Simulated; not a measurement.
**Run report: Hf₅AlSi₆O₂₄ (charge −1), geometry relaxation (part 1 of 3)**

Hf₅AlSi₆O₂₄ (defect cell, 36 atoms in the cell, total charge −1), computed with DFT PBE, scalar-relativistic, plane waves, PAW, no spin polarisation.

The structure derives from a Materials Project entry. It belongs to a series of runs on one base structure; here: Al_Hf, charge -1, atoms relaxed at the host's cell.

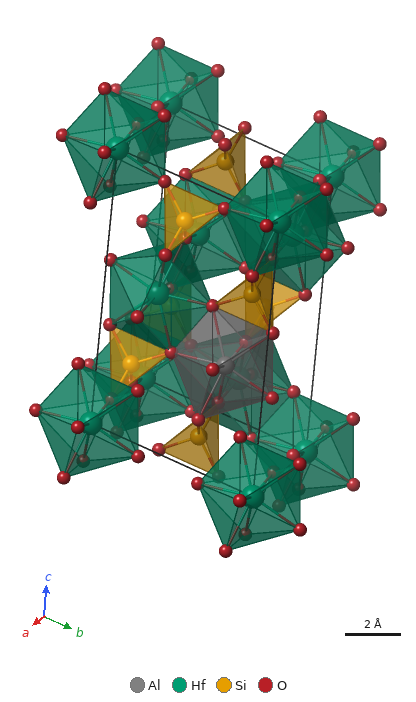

The starting structure (polyhedral view of the cell of the calculation, seen slightly off an axis; polyhedra are completed across the faces of the cell).

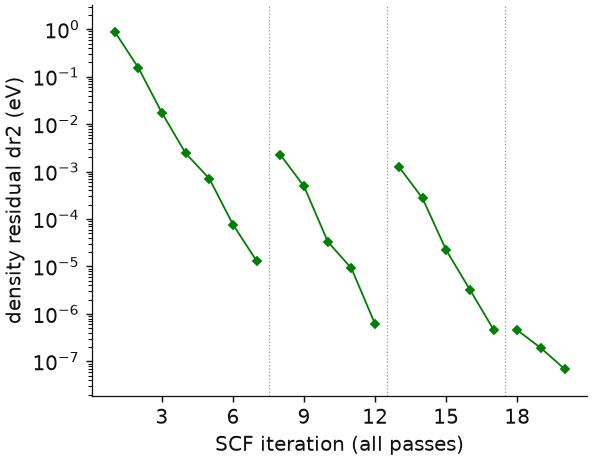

Convergence of the self-consistent field: density residual dr2 against the SCF iteration. The dotted lines part the SCF passes of the relaxation: geometry steps, rejected trials and re-solves on a re-selected basis. The passes take 7, 5, 5 and 3 iterations.

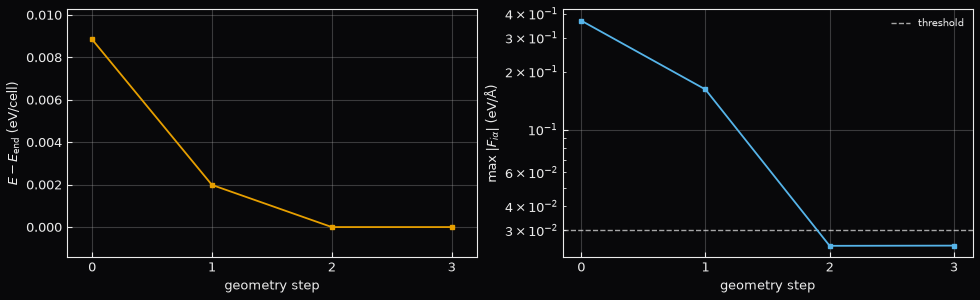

Progress of the relaxation, step by step (the first geometry is step 0 here and step 1 in the log). The energy falls by 8.8 meV per cell of the calculation in 3 geometry steps. The largest force component goes from 0.37 to 0.025 eV/Å. The largest moves, 0.007 Å, are those of Hf4 and Hf5. By element the largest moves are Hf 0.007 Å, O 0.007 Å, Si 0.005 Å. Al stays in place. The cell doesn't change. Among the contacts that change: Hf4–O29 2.274 → 2.263 Å, Hf4–O18 2.302 → 2.311 Å, Hf2–O27 2.280 → 2.274 Å, Al1–O16 2.101 → 2.106 Å. (Atoms are counted from 1 in the order of the input.)

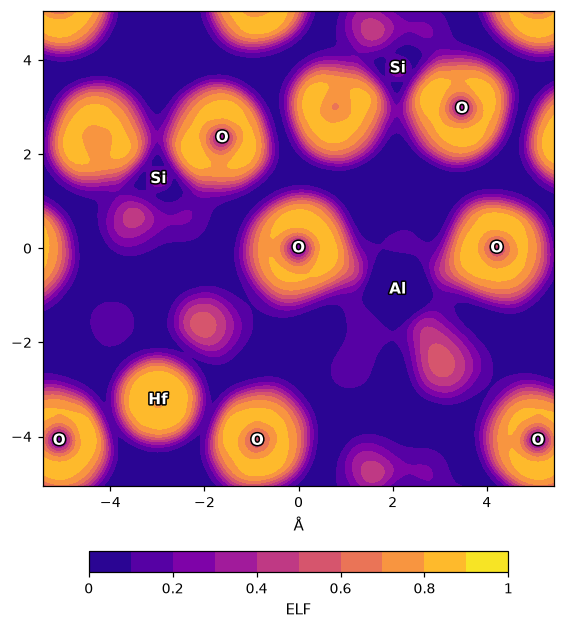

Electron localisation function on the (110) plane of the calculation cell. Atoms in the plane: Al, Hf, Si and O. Hf–O (2.28 Å): the ELF peaks at about 0.85 in the valence shell of O, 0.7 Å from its nucleus, and drops to about 0.15 between the two atoms. Al–O (2.28 Å): the ELF is about 0.60 at the midpoint. The strong features right at Hf lie inside the PAW spheres (semicore, d or f shells) and say nothing about bonding. Core electrons are frozen (PAW), so the fields are smoothed inside the atomic spheres.

The input that produced these results follows, with the program's output.

Input:
```yaml
crystal:
  lattice:
    - [-6.6449050321, 0.0, 0.0]
    - [0.0, -6.6449050321, 0.0]
    - [3.3224525161, 3.3224525161, 9.0224221621]
  atoms:
    - { symbol: Al, position: [0.6666666667, 0.6666666667, 0.3333333333] }
    - { symbol: Hf, position: [0.9997457202, -0.0002542798, -0.0005085596] }
    - { symbol: Hf, position: [0.3335876131, 0.3335876131, 0.6671752263] }
    - { symbol: Hf, position: [0.7488937394, 0.2488937394, 0.4977874788] }
    - { symbol: Hf, position: [0.0844395939, 0.5844395939, 0.1688791878] }
    - { symbol: Hf, position: [0.4166666667, 0.9166666667, 0.8333333333] }
    - { symbol: Si, position: [0.2484399557, 0.7484399557, 0.4968799115] }
    - { symbol: Si, position: [0.5848933776, 0.0848933776, 0.1697867552] }
    - { symbol: Si, position: [0.9166666667, 0.4166666667, 0.8333333333] }
    - { symbol: Si, position: [0.8315208361, 0.8315208361, 0.6630416723] }
    - { symbol: Si, position: [0.1666666667, 0.1666666667, 0.3333333333] }
    - { symbol: Si, position: [0.5018124972, 0.5018124972, 0.0036249944] }
    - { symbol: O, position: [0.1063515896, 0.290174815, 0.2127031792] }
    - { symbol: O, position: [0.4402008885, 0.6242804005, 0.8804017769] }
    - { symbol: O, position: [0.772843507, 0.9589542219, 0.5456870139] }
    - { symbol: O, position: [-0.0005205529, 0.689317131, 0.3786342621] }
    - { symbol: O, position: [0.33946062, 0.0235525885, 0.0471051771] }
    - { symbol: O, position: [0.6716886799, 0.356765443, 0.713530886] }
    - { symbol: O, position: [0.379154815, 0.689317131, 0.3786342621] }
    - { symbol: O, position: [0.7076445571, 0.0235525885, 0.0471051771] }
    - { symbol: O, position: [0.041842206, 0.356765443, 0.713530886] }
    - { symbol: O, position: [0.772843507, 0.586732792, 0.5456870139] }
    - { symbol: O, position: [0.1063515896, 0.9225283642, 0.2127031792] }
    - { symbol: O, position: [0.4402008885, 0.2561213764, 0.8804017769] }
    - { symbol: O, position: [0.4108049692, 0.2269817437, 0.4539634875] }
    - { symbol: O, position: [0.7466005413, 0.5604898264, 0.1209796527] }
    - { symbol: O, position: [0.077211957, 0.8931324449, 0.7862648897] }
    - { symbol: O, position: [0.3097807448, 0.6256887763, 0.6195614896] }
    - { symbol: O, position: [0.6440162023, 0.9541785183, 0.2880324046] }
    - { symbol: O, position: [0.9765678903, 0.2914911273, 0.9531357807] }
    - { symbol: O, position: [0.3097807448, 0.9938727133, 0.6195614896] }
    - { symbol: O, position: [0.6440162023, 0.3338538862, 0.2880324046] }
    - { symbol: O, position: [0.9765678903, 0.6616446534, 0.9531357807] }
    - { symbol: O, position: [0.7090529328, 0.8931324449, 0.7862648897] }
    - { symbol: O, position: [0.0431585183, 0.2269817437, 0.4539634875] }
    - { symbol: O, position: [0.3743791114, 0.5604898264, 0.1209796527] }
  host:
    lattice:
      - [-3.3224525161, 3.3224525161, 3.007474054]
      - [3.3224525161, -3.3224525161, 3.007474054]
      - [3.3224525161, 3.3224525161, -3.007474054]
    atoms:
      - { symbol: Hf, position: [0.0, 0.0, 0.0] }
      - { symbol: Hf, position: [0.75, 0.25, 0.5] }
      - { symbol: Si, position: [0.25, 0.75, 0.5] }
      - { symbol: Si, position: [0.5, 0.5, 0.0] }
      - { symbol: O, position: [0.1347298444, 0.3189389224, 0.815790922] }
      - { symbol: O, position: [0.0689389224, 0.7531480004, 0.684209078] }
      - { symbol: O, position: [0.0689389224, 0.3847298444, 0.315790922] }
      - { symbol: O, position: [0.5031480004, 0.3189389224, 0.184209078] }
      - { symbol: O, position: [0.6810610776, 0.4968519996, 0.815790922] }
      - { symbol: O, position: [0.6152701556, 0.9310610776, 0.684209078] }
      - { symbol: O, position: [0.2468519996, 0.9310610776, 0.315790922] }
      - { symbol: O, position: [0.6810610776, 0.8652701556, 0.184209078] }
total_charge: -1
basis:
  ecutwfc: 420
  xc_grid: 2
kpoints:
  mp_grid: { grid: [2, 2, 2], shift: [0.0, 0.0, 0.0] }
hamiltonian:
  xc: pbe
scf:
  occupations: { method: gaussian, width: 0.02 }
output:
  forces: true
  stress: false
  eigenvalues: true
  charged_corrections:
    defect_position: [0.66666667, 0.66666667, 0.33333333]
    epsilon: [[12.6894, 0.0, 0.0], [0.0, 12.6894, 0.0], [0.0, 0.0, 12.4844]]
  write_density: true
  write_potential: true
  elf: true
  volumetric_format: npy
relax:
  adjacent_minimum: "off"
  f_tol: 0.03
  max_steps: 40
```

Launch command:
```bash
dft run input.yaml --threads 8 --pin off --max-ram 16384MiB --backend cpu --events-out ev --progress --plain --runs-dir out
```

Output:
```
Engine: dft, aarch64-unknown-linux-gnu
Pseudopotentials: kind: paw
Pseudopotential: Al, paw, valence charge 3, recommended cutoff 420 eV (normal), Al.paw
Pseudopotential: Hf, paw, valence charge 26, recommended cutoff 420 eV (normal), Hf.paw
Pseudopotential: Si, paw, valence charge 4, recommended cutoff 420 eV (normal), Si.paw
Pseudopotential: O, paw, valence charge 6, recommended cutoff 420 eV (normal), O.paw
Functional definition: PBE
  parameter kappa = 0.804
  parameter beta = 0.06672455060314922
  exchange = pbe_x(kappa = kappa, mu = beta*pi^2/3)
  correlation = pbe_c(beta = beta)
Crystal: 36 atoms, lattice volume = 398.383 Å³
Basis set: ecut = 420 eV, 7671 PW (Γ), exchange–correlation on 90×90×144 points (8 copies of the dense FFT grid, shifted against one another)
Bands: 187, of which v1, the nominal top of the filled ones, is band 151 counted from 1 (150 counted from 0)
Symmetry: 8 space group operations
Space group: I-4m2 (ITA 119), of the structure as read, at distance tolerance 7.4e-5 Å
k-points: 4 of 8
Non-local potential: Al, projectors of the file, l = 0: 2, l = 1: 2, l = 2: 1
Non-local potential: Hf, projectors of the file, l = 0: 3, l = 1: 2, l = 2: 2, l = 3: 3
Non-local potential: Si, projectors of the file, l = 0: 2, l = 1: 2, l = 2: 2
Non-local potential: O, projectors of the file, l = 0: 2, l = 1: 2, l = 2: 1
PAW form: soft (Blöchl's): semilocal exchange-correlation on the pseudo side does not see the compensation charge
PAW one-centre angular grid: Al, 110 points (default); XC on 64 Gauss nodes
PAW one-centre angular grid: Hf, 590 points (default); XC on 64 Gauss nodes
PAW one-centre angular grid: Si, 110 points (default); XC on 64 Gauss nodes
PAW one-centre angular grid: O, 110 points (default); XC on 64 Gauss nodes
Initial density: superposition of atomic densities (neutral atoms scaled as one to the charged cell's electrons: chi_scale 0, normalization atom), corrected by the library's trained network
Initial wavefunctions: pseudopotential atomic-orbital guess
Functional: x = pbe(κ = 0.804, μ = 0.2195149727645171), c = pbe(β = 0.06672455060314922)
SCF iter   1: F=—  HF=-96616.523815 eV  |F-HF|=—  |Δ(HF+E_count)|=         —  Δρ=1.19e-2  dr2=8.97e-1  ethr=1.77e-3  ⟨swp⟩=5.8  Hψ=2949  notcnv=0  defer=34
preconditioner: auto → Resta (q_TF=auto, 2.605 Å⁻¹)  ε∞=4.5  [insulator: Δε(μ)=4.842 eV  Ē_g=17.113 eV  σ=0.020 eV  W_gap=1.00  n_scr=110 (ndim 8)  ℏωp=31.8 eV  f_vac=0.039  D(μ)=0.00/eV (n_scr^D=0)  ε∞_Penn≈4.5]
SCF iter   2: F=—  HF=-96616.263964 eV  |F-HF|=—  |Δ(HF+E_count)|=   2.60e-1  Δρ=4.46e-3  dr2=1.55e-1  ethr=2.97e-4  ⟨swp⟩=2.5  Hψ=1637  notcnv=0  defer=118
SCF iter   3: F=—  HF=-96616.213353 eV  |F-HF|=—  |Δ(HF+E_count)|=   5.06e-2  Δρ=1.68e-3  dr2=1.72e-2  ethr=5.12e-5  ⟨swp⟩=3.2  Hψ=1274  notcnv=0  defer=118
SCF iter   4: F=—  HF=-96616.204331 eV  |F-HF|=—  |Δ(HF+E_count)|=   9.02e-3  Δρ=8.68e-4  dr2=2.43e-3  ethr=5.71e-6  ⟨swp⟩=2.0  Hψ=1378  notcnv=0  defer=118
SCF iter   5: F=—  HF=-96616.206117 eV  |F-HF|=—  |Δ(HF+E_count)|=   1.79e-3  Δρ=4.16e-4  dr2=7.10e-4  ethr=8.06e-7  ⟨swp⟩=2.0  Hψ=1234  notcnv=0  defer=118
SCF iter   6: F=—  HF=-96616.205948 eV  |F-HF|=—  |Δ(HF+E_count)|=   1.69e-4  Δρ=1.00e-4  dr2=7.61e-5  ethr=2.35e-7  ⟨swp⟩=2.0  Hψ=1153  notcnv=0  defer=118
SCF iter   7: F=-96616.205944 eV  HF=-96616.205951 eV  |F-HF|=7.09e-6  |Δ(HF+E_count)|=   2.52e-6  Δρ=5.67e-5  dr2=1.30e-5  ethr=7.45e-9  ⟨swp⟩=17.2  Hψ=7501  notcnv=0
SCF 1 converged in 7 iterations: F = -96616.205944 eV  dr2 = 1.30e-5
  greatest PAW one-centre occupation: 0.999 electrons in one spin orbital (limit 2), on the Hf atom at site 2 (counted from 0), in its partial waves of l = 0
relax step   1: F+E_penalty+E_count = -96616.20594365 eV  Δ(F+E_penalty+E_count) = +0.000e0 eV  max|allowed force component| = 3.686e-1 eV/Å  Δτ_max = 0.0000 Å  (7 SCF iters, dr2 threshold 2.25e-5 eV, accepted)
Initial density: handed on by an earlier stage of this run
Initial wavefunctions: those handed on with the density
iter 1 solved again at ethr=7.47e-7 eV; its pass at ethr=3.10e-3 eV (dr2=2.26e-3 eV) is discarded
SCF iter   1: F=—  HF=-96616.214141 eV  |F-HF|=—  |Δ(HF+E_count)|=         —  Δρ=8.20e-4  dr2=2.26e-3  ethr=7.47e-7  ⟨swp⟩=2.0  Hψ=1957  notcnv=0  defer=123
preconditioner: auto → Resta (q_TF=auto, 2.605 Å⁻¹)  ε∞=4.4  [insulator: Δε(μ)=4.973 eV  Ē_g=17.243 eV  σ=0.020 eV  W_gap=1.00  n_scr=110 (ndim 8)  ℏωp=31.8 eV  f_vac=0.037  D(μ)=0.00/eV (n_scr^D=0)  ε∞_Penn≈4.4]
SCF iter   2: F=—  HF=-96616.212960 eV  |F-HF|=—  |Δ(HF+E_count)|=   1.18e-3  Δρ=3.78e-4  dr2=4.86e-4  ethr=7.47e-7  ⟨swp⟩=2.0  Hψ=1152  notcnv=0  defer=123
SCF iter   3: F=—  HF=-96616.212812 eV  |F-HF|=—  |Δ(HF+E_count)|=   1.48e-4  Δρ=9.63e-5  dr2=3.34e-5  ethr=1.61e-7  ⟨swp⟩=2.0  Hψ=1189  notcnv=0  defer=123
SCF iter   4: F=—  HF=-96616.212807 eV  |F-HF|=—  |Δ(HF+E_count)|=   5.11e-6  Δρ=4.96e-5  dr2=9.14e-6  ethr=2.81e-9  ⟨swp⟩=14.8  Hψ=7102  notcnv=0
SCF iter   5: F=-96616.212805 eV  HF=-96616.212805 eV  |F-HF|=9.20e-8  |Δ(HF+E_count)|=   2.24e-6  Δρ=1.23e-5  dr2=6.07e-7  ethr=2.81e-9  ⟨swp⟩=10.2  Hψ=6273  notcnv=0
SCF 2 converged in 5 iterations: F = -96616.212805 eV  dr2 = 6.07e-7
relax step   2: F+E_penalty+E_count = -96616.21280492 eV  Δ(F+E_penalty+E_count) = -6.861e-3 eV  max|allowed force component| = 1.618e-1 eV/Å  Δτ_max = 0.0068 Å  (5 SCF iters, dr2 threshold 8.49e-6 eV, accepted)
SCF iter   1: F=—  HF=-96616.215619 eV  |F-HF|=—  |Δ(HF+E_count)|=         —  Δρ=5.70e-4  dr2=1.27e-3  ethr=6.30e-6  ⟨swp⟩=2.5  Hψ=1412  notcnv=0  defer=122
preconditioner: auto → Resta (q_TF=auto, 2.605 Å⁻¹)  ε∞=4.4  [insulator: Δε(μ)=4.956 eV  Ē_g=17.246 eV  σ=0.020 eV  W_gap=1.00  n_scr=110 (ndim 8)  ℏωp=31.8 eV  f_vac=0.037  D(μ)=0.00/eV (n_scr^D=0)  ε∞_Penn≈4.4]
SCF iter   2: F=—  HF=-96616.214865 eV  |F-HF|=—  |Δ(HF+E_count)|=   7.54e-4  Δρ=2.68e-4  dr2=2.75e-4  ethr=4.21e-7  ⟨swp⟩=1.8  Hψ=1157  notcnv=0  defer=118
SCF iter   3: F=—  HF=-96616.214798 eV  |F-HF|=—  |Δ(HF+E_count)|=   6.76e-5  Δρ=8.49e-5  dr2=2.21e-5  ethr=9.11e-8  ⟨swp⟩=2.0  Hψ=1214  notcnv=0  defer=118
SCF iter   4: F=—  HF=-96616.214792 eV  |F-HF|=—  |Δ(HF+E_count)|=   5.78e-6  Δρ=2.78e-5  dr2=3.26e-6  ethr=7.31e-9  ⟨swp⟩=2.0  Hψ=1234  notcnv=0  defer=118
SCF iter   5: F=-96616.214791 eV  HF=-96616.214791 eV  |F-HF|=2.55e-7  |Δ(HF+E_count)|=   6.09e-7  Δρ=9.83e-6  dr2=4.68e-7  ethr=5.42e-10  ⟨swp⟩=13.0  Hψ=6406  notcnv=0
SCF 3 converged in 5 iterations: F = -96616.214791 eV  dr2 = 4.68e-7
relax step   3: F+E_penalty+E_count = -96616.21479111 eV  Δ(F+E_penalty+E_count) = -1.986e-3 eV  max|allowed force component| = 2.492e-2 eV/Å  Δτ_max = 0.0041 Å  (5 SCF iters, dr2 threshold 1.64e-6 eV, accepted)
iter 1 solved again at ethr=1.50e-10 eV; its pass at ethr=3.10e-3 eV (dr2=4.53e-7 eV) is discarded
```

The PBE relaxation behind this (36 atoms in its input) took 17 s of wall time on 8 threads of Arm Neoverse V1, with a peak memory of 1.6 GiB. The machine was shared with other jobs. The program was a development build.
